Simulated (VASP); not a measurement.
# PbSe (Clausthalite) with r2SCAN: from relaxation to properties, part 3 of 3

Aim: relax PbSe (Clausthalite), then compute properties on the relaxed cell. Left out of this account: 1 further run (relaxation: a spoilt try). The start is a cell from a database of measured crystal structures.

VASP 6.6.1; r2SCAN; plane waves and PAW (Pb_d, Se).

So far, gap on the k-mesh (eV): step 2 (full relaxation (r2SCAN)) 0.667; step 3 (second relaxation) 0.667; step 6 (density of states (r2SCAN)) 0.951. The relaxed cell has a = 6.175 Å (conventional setting).

### 7. Vibrations at Γ (r2SCAN)

Zone-centre modes test whether the atoms sit at a minimum within this cell. IBRION = 6 takes the force constants from differences of forces between displaced cells, so the forces must be tight.

INCAR reads:

```
SYSTEM = PbSe
PREC = Accurate
ENCUT = 400
EDIFF = 1E-08
NELM = 100
ISMEAR = 0
SIGMA = 0.05
LREAL = .FALSE.
ALGO = Normal
METAGGA = R2SCAN
LASPH = .TRUE.
NBANDS = 16
LORBIT = 11
LWAVE = .FALSE.
LCHARG = .FALSE.
KPAR = 2
IBRION = 6
NFREE = 2
POTIM = 0.015
ISIF = 2
NSW = 1
```

POSCAR reads:

```
PbSe
1.0
    0.0000000000      3.0873736665      3.0873736665
    3.0873736665      0.0000000000      3.0873736665
    3.0873736665      3.0873736665      0.0000000000
Pb Se
1 1
Direct
    0.0000000000      0.0000000000      0.0000000000
    0.5000000000      0.5000000000      0.5000000000
```

KPOINTS reads:

```
Automatic mesh
0
Gamma
6 6 6
0 0 0
```

PAW data sets: Pb_d and Se (PBE family, release 64).

The run is started by

```console
> mpirun -np 2 vasp_std
```

The program printed:

```text
[... set-up lines as in an earlier step ...]
 entering main loop
       N       E                     dE             d eps       ncg     rms          rms(c)
[... 12 cycles as in an earlier step ...]
DAV:  13    -0.719395610363E+02   -0.14496E-06   -0.82599E-06   760   0.358E-02    0.168E-03
DAV:  14    -0.719395609059E+02    0.13047E-06   -0.14082E-07   672   0.479E-03    0.981E-04
DAV:  15    -0.719395608609E+02    0.44991E-07   -0.10334E-08   528   0.152E-03    0.441E-04
DAV:  16    -0.719395608382E+02    0.22615E-07   -0.36815E-09   408   0.507E-04    0.910E-05
DAV:  17    -0.719395608430E+02   -0.47426E-08   -0.49606E-10   368   0.237E-04
   1 F= -.71939561E+02 E0= -.71939561E+02  d E =-.940495E-11
 Found     2 degrees of freedom:
 Finite differences POTIM= 0.01500 DOF=   2
 bond charge predicted
       N       E                     dE             d eps       ncg     rms          rms(c)
DAV:   1    -0.719321289454E+02    0.74319E-02   -0.16371E+00  1216   0.715E+00    0.870E-02
DAV:   2    -0.719395383861E+02   -0.74094E-02   -0.35906E-02  1256   0.182E+00    0.459E-02
DAV:   3    -0.719395399317E+02   -0.15456E-05   -0.29839E-04  1272   0.153E-01    0.320E-02
DAV:   4    -0.719395448394E+02   -0.49077E-05   -0.67952E-05  1304   0.117E-01    0.118E-02
DAV:   5    -0.719395495842E+02   -0.47449E-05   -0.85686E-06  1312   0.299E-02    0.517E-03
DAV:   6    -0.719395505780E+02   -0.99380E-06   -0.30231E-06  1080   0.138E-02    0.191E-03
DAV:   7    -0.719395504408E+02    0.13729E-06   -0.24194E-07  1320   0.579E-03    0.798E-04
DAV:   8    -0.719395503936E+02    0.47115E-07   -0.46970E-08  1248   0.291E-03    0.149E-04
DAV:   9    -0.719395504017E+02   -0.80893E-08   -0.13859E-09   680   0.328E-04
   2 F= -.71939550E+02 E0= -.71939550E+02  d E =-.830968E-11
[...]
3 F= -.71939550E+02 E0= -.71939550E+02  d E =-.830098E-11
[...]
4 F= -.71939549E+02 E0= -.71939549E+02  d E =-.830353E-11
 Finite differences progress:
  Degree of freedom:   2/  2
  Displacement:        1/  2
  Total:               3/  4
 bond charge predicted
       N       E                     dE             d eps       ncg     rms          rms(c)
DAV:   1    -0.719359316960E+02    0.36178E-02   -0.68456E-01   960   0.318E+00    0.166E-01
DAV:   2    -0.719395147135E+02   -0.35830E-02   -0.25703E-02  1184   0.100E+00    0.505E-02
DAV:   3    -0.719395178251E+02   -0.31117E-05   -0.35869E-04  1256   0.126E-01    0.308E-02
DAV:   4    -0.719395431639E+02   -0.25339E-04   -0.14827E-04  1168   0.722E-02    0.101E-02
DAV:   5    -0.719395485626E+02   -0.53987E-05   -0.27545E-05  1184   0.297E-02    0.926E-03
DAV:   6    -0.719395491805E+02   -0.61791E-06   -0.88172E-07  1232   0.734E-03    0.627E-03
DAV:   7    -0.719395494390E+02   -0.25850E-06   -0.50131E-07  1208   0.483E-03    0.153E-03
DAV:   8    -0.719395494486E+02   -0.96259E-08   -0.37992E-08  1264   0.133E-03
   5 F= -.71939549E+02 E0= -.71939549E+02  d E =-.830468E-11
 Finite differences progress:
  Degree of freedom:   2/  2
  Displacement:        2/  2
  Total:               4/  4
```

The job ended after 3.6 min (2 MPI ranks of AMD EPYC 7R43, shared host; peak memory 0.3 GiB; 7.1 min of CPU time).

OUTCAR, selected parts (step 7):

```text
   NELECT =      20.0000    total number of electrons

 E-fermi :   4.7830

 k-point     1 :       0.0000    0.0000    0.0000
  band No.  band energies     occupation
    ...
      6      -9.3307      2.00000
      7      -1.8051      2.00000
      8       2.6876      2.00000
      9       2.6881      2.00000
     10       2.6881      2.00000
     11       9.5715      0.00000
     12       9.5715      0.00000
     13       9.5733      0.00000
     14      11.6080      0.00000
     15      11.6094      0.00000
    ...

  Total        0.0102586      0.0071891      0.0071891      0.0000000      0.0000000      0.0000000
  in kB        0.2792540      0.1956984      0.1956984      0.0000000      0.0000000      0.0000000
  external PRESSURE =       0.2235503 kB  Pullay stress =       0.0000000 kB

 POSITION                                       TOTAL-FORCE (eV/Angst)
 -----------------------------------------------------------------------------------
      0.00000      0.00000      0.00000        -0.001449      0.000000      0.000000
      3.07237      3.08737      3.08737         0.001449      0.000000      0.000000
 -----------------------------------------------------------------------------------
    total drift:                                0.000421      0.000000      0.000000

  FREE ENERGIE OF THE ION-ELECTRON SYSTEM (eV)
  ---------------------------------------------------
  free  energy   TOTEN  =       -71.9395494486 eV

  energy  without entropy=      -71.9395494486  energy(sigma->0) =      -71.93954945

 Eigenvectors and eigenvalues of the dynamical matrix
 ----------------------------------------------------

   1 f  =    0.641009 THz     4.027580 2PiTHz   21.381766 cm-1     2.651000 meV
             X         Y         Z           dx          dy          dz
      0.000000  0.000000  0.000000     0.000000    0.531214    0.000000
      3.087374  3.087374  3.087374     0.000000   -0.847238    0.000000

   2 f  =    0.641009 THz     4.027580 2PiTHz   21.381766 cm-1     2.651000 meV
             X         Y         Z           dx          dy          dz
      0.000000  0.000000  0.000000    -0.531214    0.000000    0.000000
      3.087374  3.087374  3.087374     0.847238    0.000000    0.000000

   3 f  =    0.641009 THz     4.027580 2PiTHz   21.381766 cm-1     2.651000 meV
             X         Y         Z           dx          dy          dz
      0.000000  0.000000  0.000000     0.000000    0.000000   -0.531214
      3.087374  3.087374  3.087374     0.000000    0.000000    0.847238

   4 f/i=    0.004472 THz     0.028099 2PiTHz    0.149171 cm-1     0.018495 meV
             X         Y         Z           dx          dy          dz
      0.000000  0.000000  0.000000     0.847238    0.000000    0.000000
      3.087374  3.087374  3.087374     0.531214    0.000000    0.000000

   5 f/i=    0.004472 THz     0.028099 2PiTHz    0.149171 cm-1     0.018495 meV
             X         Y         Z           dx          dy          dz
      0.000000  0.000000  0.000000     0.000000   -0.847238    0.000000
      3.087374  3.087374  3.087374     0.000000   -0.531214    0.000000

   6 f/i=    0.004472 THz     0.028099 2PiTHz    0.149171 cm-1     0.018495 meV
             X         Y         Z           dx          dy          dz
      0.000000  0.000000  0.000000     0.000000    0.000000    0.847238
      3.087374  3.087374  3.087374     0.000000    0.000000    0.531214

 ELASTIC MODULI CONTR FROM IONIC RELAXATION (kBar)
 Direction    XX          YY          ZZ          XY          YZ          ZX
 --------------------------------------------------------------------------------
 XX           0.0000      0.0000      0.0000      0.0000      0.0000      0.0000
 YY           0.0000      0.0000      0.0000      0.0000      0.0000      0.0000
 ZZ           0.0000      0.0000      0.0000      0.0000      0.0000      0.0000
 XY           0.0000      0.0000      0.0000      0.0000      0.0000      0.0000
 YZ           0.0000      0.0000      0.0000      0.0000      0.0000      0.0000
 ZX           0.0000      0.0000      0.0000      0.0000      0.0000      0.0000
 --------------------------------------------------------------------------------

[... 9 parts as in an earlier step ...]

[... 8 further parts left out ...]
```

The last energy, forces, stress and levels in OUTCAR belong to the last displaced cell, not to the cell of POSCAR.

Numbers from this step:

```yaml
bands: 16
irreducible_k_points: 16
pressure_of_the_cell: 0.01979 GPa
largest_force_of_the_cell: 0 eV/Å
```

Transverse limit, no LO-TO splitting. The modes at Γ (shares of kinetic energy by element, %):

```tsv
mode	frequency (cm⁻¹)	symmetry	Pb %	Se %
1	-0.1	acoustic	72	28
2	-0.1	acoustic	72	28
3	-0.1	acoustic	72	28
4	21.4	T1u	28	72
5	21.4	T1u	28	72
6	21.4	T1u	28	72
```

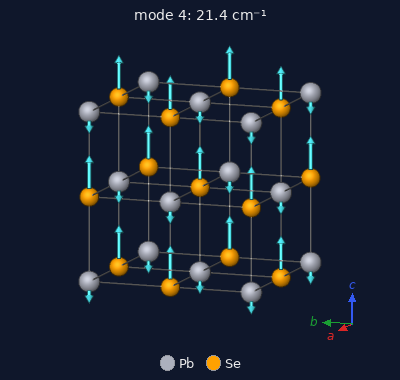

Displacement patterns of mode 4 at Γ; arrows are exaggerated. Some periodic images of atoms are drawn too.

The three acoustic modes lie within 0.1 cm⁻¹ of zero, and all others are real. By the characters of their eigenvectors the optical modes sort into (cm⁻¹) infrared active: T1u 21.

### 8. Independent-particle dielectric function (r2SCAN)

LOPTICS sums transitions from filled to empty bands. The mesh is finer than in the run before. NBANDS is raised for it.

INCAR reads:

```
SYSTEM = PbSe
PREC = Accurate
ENCUT = 400
EDIFF = 1E-06
NELM = 100
ISMEAR = 0
SIGMA = 0.05
LREAL = .FALSE.
ALGO = Normal
METAGGA = R2SCAN
LASPH = .TRUE.
NBANDS = 26
LORBIT = 11
LWAVE = .FALSE.
LCHARG = .FALSE.
KPAR = 2
LOPTICS = .TRUE.
NEDOS = 1500
CSHIFT = 0.1
```

POSCAR is that of step 7.

KPOINTS reads:

```
Automatic mesh
0
Gamma
9 9 9
0 0 0
```

The run is started by

```console
> mpirun -np 2 vasp_std
```

The program printed:

```text
[... set-up lines as in an earlier step ...]
 entering main loop
       N       E                     dE             d eps       ncg     rms          rms(c)
DAV:   1     0.948672532169E+02    0.94867E+02   -0.76270E+03  1852   0.660E+02
DAV:   2    -0.630799142990E+02   -0.15795E+03   -0.14771E+03  1934   0.221E+02
DAV:   3    -0.763531761677E+02   -0.13273E+02   -0.13134E+02  2342   0.691E+01
DAV:   4    -0.766822586112E+02   -0.32908E+00   -0.32876E+00  2198   0.110E+01
DAV:   5    -0.766924685359E+02   -0.10210E-01   -0.10209E-01  2528   0.194E+00    0.295E+00
DAV:   6    -0.719356171220E+02    0.47569E+01   -0.14041E+00  2282   0.153E+01    0.208E+00
DAV:   7    -0.719228171284E+02    0.12800E-01   -0.20136E-01  2154   0.270E+00    0.113E+00
DAV:   8    -0.719334842244E+02   -0.10667E-01   -0.12866E-02  2216   0.938E-01    0.584E-01
DAV:   9    -0.719378242624E+02   -0.43400E-02   -0.70192E-03  1998   0.667E-01    0.202E-01
DAV:  10    -0.719376983266E+02    0.12594E-03   -0.19586E-04  2460   0.111E-01    0.145E-01
DAV:  11    -0.719376593800E+02    0.38947E-04   -0.67009E-04  2504   0.243E-01    0.345E-02
DAV:  12    -0.719376447564E+02    0.14624E-04   -0.48984E-05  2522   0.623E-02    0.146E-02
DAV:  13    -0.719376446487E+02    0.10769E-06   -0.84776E-06  2580   0.272E-02
   1 F= -.71937645E+02 E0= -.71937645E+02  d E =-.148329E-11
 optical routines
 imaginary and real dielectric function
 direction            1
 direction            2
 direction            3
```

The job ended after 94 s (2 MPI ranks; peak memory 0.33 GiB).

Parts of OUTCAR (step 8):

```text
   k-points           NKPTS =     35   k-points in BZ     NKDIM =     35   number of bands    NBANDS=     26

   NELECT =      20.0000    total number of electrons

 E-fermi :   4.6707

 k-point     1 :       0.0000    0.0000    0.0000
  band No.  band energies     occupation
    ...
      6      -9.3282      2.00000
      7      -1.8042      2.00000
      8       2.6899      2.00000
      9       2.6899      2.00000
     10       2.6899      2.00000
     11       9.5736      0.00000
     12       9.5736      0.00000
     13       9.5736      0.00000
     14      11.6086      0.00000
     15      11.6086      0.00000
    ...

  Total        0.0140648      0.0140648      0.0140648      0.0000000      0.0000000      0.0000000
  in kB        0.3828665      0.3828665      0.3828665      0.0000000      0.0000000      0.0000000
  external PRESSURE =       0.3828665 kB  Pullay stress =       0.0000000 kB

 POSITION                                       TOTAL-FORCE (eV/Angst)
 -----------------------------------------------------------------------------------
      0.00000      0.00000      0.00000         0.000000      0.000000      0.000000
      3.08737      3.08737      3.08737        -0.000000     -0.000000     -0.000000
 -----------------------------------------------------------------------------------
    total drift:                               -0.000000      0.000000      0.000000

  FREE ENERGIE OF THE ION-ELECTRON SYSTEM (eV)
  ---------------------------------------------------
  free  energy   TOTEN  =       -71.9376446487 eV

  energy  without entropy=      -71.9376446487  energy(sigma->0) =      -71.93764465

 plasma frequency squared (from intraband transitions) (eV^2)
  --------------------------------------------------------------------------------------
       0.000       0.000       0.000
       0.000       0.000       0.000
       0.000       0.000       0.000

[... 8 parts as in an earlier step ...]

[... 8 further parts left out ...]
```

These are independent-particle spectra without excitons or local fields, and fine structure depends on the mesh and on CSHIFT.

This step gave:

```
SCF cycles                     : 13
bands                          : 26
irreducible k-points           : 35
Fermi energy                   : 4.671 eV
pressure                       : 0.03829 GPa
gap on the k-mesh              : 0.9512 eV
least direct gap on the k-mesh : 0.9512 eV
```

The imaginary dielectric function, xx has structure finer than the step of the table below, so its rows give means over 2 eV, whole bins alone (the curve runs from 0 to 25.0 eV). Peaks (eV: height): 2.6: 46.8, 3.2: 38.3.

Imaginary dielectric function, xx against photon energy; means over each step:

```tsv
photon energy (eV)	imaginary dielectric function, xx
2	15.2
4	13.9
6	2.86
8	3.09
10	2.20
12	1.39
14	0.659
16	0.383
18	0.354
20	0.558
22	0.408
```

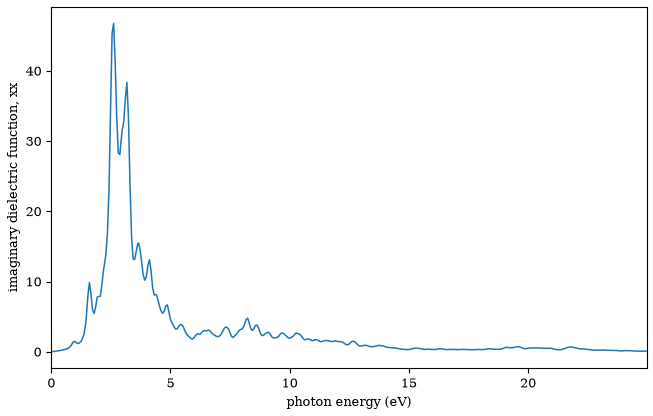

Imaginary dielectric function, xx against photon energy.

Real dielectric function, xx against photon energy:

```tsv
photon energy (eV)	real dielectric function, xx
0	16.4
1	18.5
2	24.1
3	5.11
4	-4.85
5	-5.84
6	-1.34
7	-0.358
8	0.542
9	-0.862
10	-0.682
11	-0.809
12	-0.805
13	-0.711
14	-0.618
15	-0.0947
16	0.0511
17	0.210
18	0.398
19	0.656
20	0.425
21	0.253
22	0.184
23	0.323
24	0.415
```

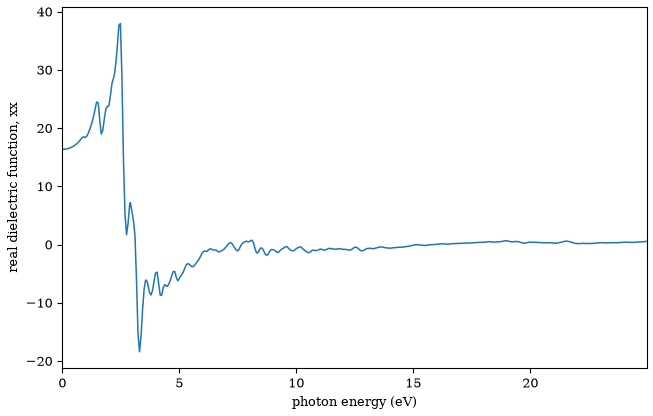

Real dielectric function, xx, plotted against photon energy.

This mesh misses the point of the least direct gap (0.67 eV in the band run), so the true onset lies lower. The mean of ε2 over directions passes 5 % of its top at 1.37 eV, against a least direct gap of 0.95 eV on this mesh, so the first direct transitions are weak, forbidden or few.

### 9. Outcome

| Quantity | Value |
| --- | --- |
| relaxed volume | 29.43 Å³/atom |
| relaxed conventional cell a, b, c | 6.175, 6.175, 6.175 Å |
| space group after relaxing, within 0.02 Å | Fm-3m (No. 225) |
| band gap | 0.667 eV, direct |
| gap among the points of the DOS mesh alone, an upper bound | 0.951 eV |
| highest zone-centre mode | 21.4 cm⁻¹ |
| strongest peak of ε2, mean over directions | 2.62 eV |
| ε1 at zero frequency, no local fields, mean | 16.4 |

In words: With r2SCAN, PbSe (Clausthalite) relaxes to 29.43 Å³/atom in space group Fm-3m (held by the symmetry of the run) and has a direct gap of 0.667 eV. Against the listed cell the volume lies +2.6 %. Bands along the symmetry lines (r2SCAN): On this path the gap is direct, 0.67 eV, with the valence top at L and the conduction bottom at L. Vibrations at Γ (r2SCAN): The highest mode in this list at Γ, 21.4 cm⁻¹, is mostly motion of Se (72 % of the kinetic energy). Experiment finds a gap of 0.24 eV (pmc:9296461); the computed 0.67 eV is not graded against it, since it lacks spin-orbit coupling or the sample's magnetic order. Spin-orbit coupling is left out, and with elements this heavy it would split and shift bands near the edges, and it can change the kind of a small gap. Modes at Γ alone can't show that the crystal is stable at other wave vectors, and the LO-TO splitting is not included. No search among competing phases was made, and a listed structure need not be the one stable at ambient conditions. All values are for a static lattice at zero temperature.

[Lines on the potential files, build, host, timing and source positions are cut from VASP's logs without a mark.]

[Logs are printed without paths, hosts, clocks, repeated set-up lines and the standing remarks that a program may print on its own settings, such as how far it seeks lower states.]

[Hosts, paths, dates, database ids (printed as entryN), source tags and the programs' standing remarks are cut or masked in the printed files.]

[A measured line is paired with the nearest computed mode of its activity, which favours agreement.]

[In band tables of VASP the shares of atoms and orbitals are scaled to a sum of 1 inside the atoms' spheres.]
